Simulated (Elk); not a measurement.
## Single-point calculation of HfN

The run: single-point calculation of HfN (2 atoms in the cell). Method and program: DFT, PBEsol, all-electron APW+lo, Dirac cores, scalar-relativistic bands; ground state, no spin polarisation (Elk 11.2.3 (patched build)).

The structure derives from an entry of the Crystallography Open Database. It belongs to a series of runs on one base structure; here: rgkmax = 5.5.

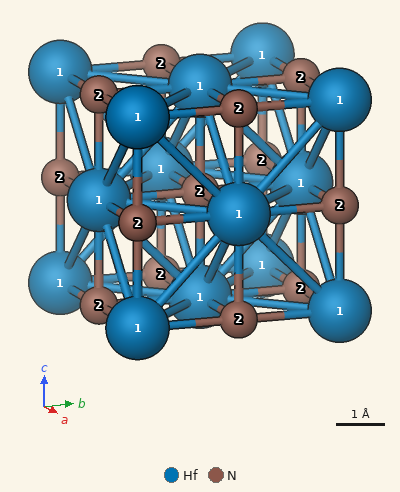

Fig. 1: The input geometry (ball-and-stick view of the cell 4 times as large as that of the calculation, set on its symmetry axes, seen slightly off an axis; atoms are numbered from 1 in the order of the input).

### Input file (elk.in)
```
tasks
  0

xctype
  22

rgkmax
  5.5

gmaxvr
  14.0

lmaxapw
  9

lmaxo
  7

lmaxi
  2

nrmtscf
  1.5

lradstp
  4

nempty
  5

epspot
  1e-06

epsengy
  0.0001

maxscl
  150

swidth
  0.001

sppath
  './'

avec
  0.00000000000 4.26322213716 4.26322213716
  4.26322213716 0.00000000000 4.26322213716
  4.26322213716 4.26322213716 0.00000000000

atoms
  2
  'Hf.in'
  1
  0.000000000000 0.000000000000 0.000000000000   0.000 0.000 0.000
  'N.in'
  1
  0.500000000000 0.500000000000 0.500000000000   0.000 0.000 0.000

ngridk
  10 10 10
```

Run on 1 thread of Arm Neoverse V2, 24 GiB of memory available, shared host.

Command:
```bash
OMP_NUM_THREADS=1 elk
```

### Standard output
```
┌─────────────────────────────────┐
│ Elk code version 11.2.3 started │
└─────────────────────────────────┘

Info(readinput): the functional depends on the density's gradient
 twice the muffin-tin radial points are taken where nrmtscf is not given

┌──────────────────┐
│ Current task : 0 │
└──────────────────┘

┌──────────────────┐
│ Elk code stopped │
└──────────────────┘
```

### INFO.OUT (set-up, first and last loops)
```
┌─────────────────────────┐
│ Elk code version 11.2.3 │
└─────────────────────────┘

All units are atomic (Hartree, Bohr, etc.)

┌─────────────────────────────────────────────────┐
│ Ground-state run starting from atomic densities │
└─────────────────────────────────────────────────┘

Lattice vectors :
   0.000000000       4.263222137       4.263222137
   4.263222137       0.000000000       4.263222137
   4.263222137       4.263222137       0.000000000

Reciprocal lattice vectors :
 -0.7369056907      0.7369056907      0.7369056907
  0.7369056907     -0.7369056907      0.7369056907
  0.7369056907      0.7369056907     -0.7369056907

Unit cell volume      :    154.9686618
Brillouin zone volume :    1.600647580

Muffin-tin inner radius fraction :   0.1000000000E-01

Nuclei treated as point charges

Species : 1 (Hf)
 parameters loaded from : Hf.in
 name : hafnium
 nuclear charge    :   -72.00000000
 electronic charge :    72.00000000
 atomic mass :    325367.3659
 muffin-tin radius :    2.380000000
 number of radial points in muffin-tin :   1049
 inner part over the whole radius :   0.9985749846E-02
 number on inner part of muffin-tin    :    757
 approximate nuclear radius :   0.1000320365E-03
 number of mesh points to nuclear radius :    410
 atomic positions (lattice), magnetic fields (Cartesian) :
  1 :   0.00000000  0.00000000  0.00000000    0.00000000  0.00000000  0.00000000

Species : 2 (N)
 parameters loaded from : N.in
 name : nitrogen
 nuclear charge    :   -7.000000000
 electronic charge :    7.000000000
 atomic mass :    25532.65216
 muffin-tin radius :    1.530000000
 number of radial points in muffin-tin :    449
 inner part over the whole radius :   0.9424986222E-02
 number on inner part of muffin-tin    :    309
 approximate nuclear radius :   0.4939692610E-04
 number of mesh points to nuclear radius :    139
 atomic positions (lattice), magnetic fields (Cartesian) :
  1 :   0.50000000  0.50000000  0.50000000    0.00000000  0.00000000  0.00000000

Total number of atoms per unit cell :    2
Total muffin-tin volume :    71.47269476
 ratio of muffin-tin to unit cell volume :   0.4612074076

Spin treatment :
 spin-unpolarised

Number of Bravais lattice symmetries :   48
Number of crystal symmetries         :   48
Crystal has inversion symmetry
Real symmetric eigensolver will be used

k-point grid :     10    10    10
k-point offset :    0.000000000       0.000000000       0.000000000
k-point set is reduced with full crystal symmetry group
Total number of k-points :       47

Muffin-tin radius times maximum |G+k| :    5.500000000
 using average radius
Maximum |G+k| for APW functions       :    2.813299233
Maximum (1/2)|G+k|²                   :    3.957326286
Maximum |G| for potential and density :    14.00000000
Constant for pseudocharge density :    8
 order of it for each species :   15  15
 order of it for pair densities of each species (exact exchange by exxq0 0: 16) :    8   3
Radial integration step length :    4

G-vector grid sizes :     27    27    27
Number of G-vectors :     7239

Maximum angular momentum used for
 APW functions            :    9
 outer part of muffin-tin :    7
 inner part of muffin-tin :    2

Total nuclear charge    :   -79.00000000
Total core charge       :    48.00000000
Total valence charge    :    31.00000000
Total excess charge     :    0.000000000
Total electronic charge :    79.00000000

Effective Wigner radius, rₛ :   0.7765618669

Number of empty states         :     10
Total number of valence states :     26
Total number of core states    :     48

Third-order local-orbitals added for an l without core states : T
Total number of local-orbitals :     42

Exchange-correlation functional :     22     0     0
 PBEsol, Phys. Rev. Lett. 100, 136406 (2008)
 gradient requirement :    1
 generalised gradient approximation (GGA)

Smearing type :    3
 Fermi-Dirac
Smearing width :   0.1000000000E-02
Effective electronic temperature (K) :    315.7750248

Mixing type :    3
 Broyden mixing, J. Phys. A: Math. Gen. 17, L317 (1984)

Kohn-Sham potential initialised from atomic data

┌──────────────────────────────┐
│ Self-consistent loop started │
└──────────────────────────────┘

┌─────────────────┐
│ Loop number : 1 │
└─────────────────┘

Energies :
 Fermi                       :     0.37970194136440
 sum of occupied eigenvalues :     -9250.3240567327
 electron kinetic            :      16932.054985371
 core electron kinetic       :      16386.174601502
 Coulomb                     :     -31768.376122121
 Coulomb potential           :     -25780.280438597
 nuclear-nuclear             :     -1471.3656567321
 electron-nuclear            :     -34844.663413095
 Hartree                     :      4547.6529477068
 Madelung                    :     -18878.235902822
 xc potential                :     -402.09860350668
 exchange                    :     -306.85604752611
 correlation                 :     -5.1477686280456
 electron entropic           :    -0.30643644991958E-04
 total energy                :     -15148.324983548

Charges :
 core                        :    48.00000000
 valence                     :    31.00000000
 interstitial                :    3.678282243
 muffin-tins (core leakage)
  species : 1 (Hf)
   atom 1                    :    69.13848864     (  0.8019851187E-05)
  species : 2 (N)
   atom 1                    :    6.183229112     (  0.2418635632E-05)
 total in muffin-tins        :    75.32171776
 total calculated charge     :    78.99833061
 total charge                :    79.00000000
 error                       :   0.1669385703E-02

[... loops left out ...]

┌──────────────────┐
│ Loop number : 16 │
└──────────────────┘

Energies :
 Fermi                       :     0.49945617253960
 sum of occupied eigenvalues :     -9245.7631872949
 electron kinetic            :      16936.966418329
 core electron kinetic       :      16386.531623603
 Coulomb                     :     -31772.761661145
 Coulomb potential           :     -25771.815250645
 nuclear-nuclear             :     -1471.3656567321
 electron-nuclear            :     -34861.977812453
 Hartree                     :      4560.5818080404
 Madelung                    :     -18886.854035822
 xc potential                :     -410.91435497892
 exchange                    :     -306.94172309309
 correlation                 :     -5.1595567577482
 electron entropic           :    -0.87956292165106E-04
 total energy                :     -15147.896610623

Charges :
 core                        :    48.00000000
 valence                     :    31.00000000
 interstitial                :    3.820565720
 muffin-tins (core leakage)
  species : 1 (Hf)
   atom 1                    :    69.51853493     (  0.7558191655E-05)
  species : 2 (N)
   atom 1                    :    5.660899349     (  0.2431685587E-05)
 total in muffin-tins        :    75.17943428
 total calculated charge     :    78.99870556
 total charge                :    79.00000000
 error                       :   0.1294440629E-02

┌──────────────────────────────┐
│ Self-consistent loop stopped │
└──────────────────────────────┘

Wrote STATE.OUT
```

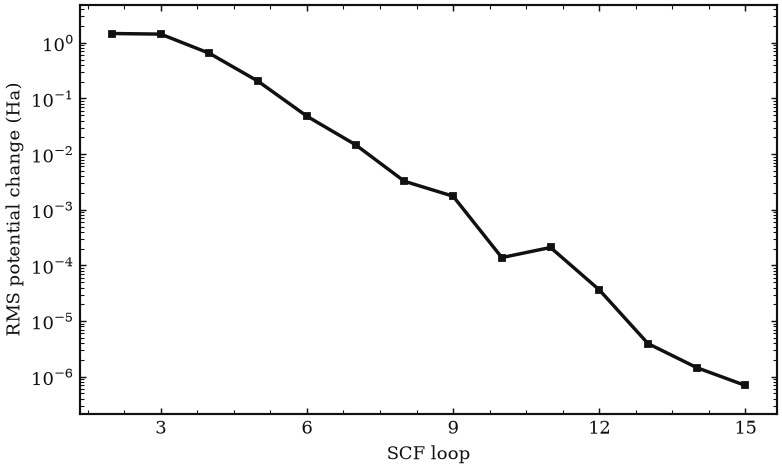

Fig. 2: Convergence of the self-consistent field: RMS potential change against the SCF loop. The residual falls almost steadily, with no more than small rises.

### Summary

- outcome: converged
- space group (tolerance 0.01 Å): Fm-3m (225)
- total energy: −15147.896611 hartree
- Fermi energy: 0.499456 hartree
- wall time: 9.7 s
- peak memory: 0.06 GiB

Settings chosen away from the usual ones: rgkmax = 5.5. These settings are looser than, or depart from, a standard set-up, so the numbers are not reference values for this system. Spin–orbit coupling is left out, which matters for Hf.
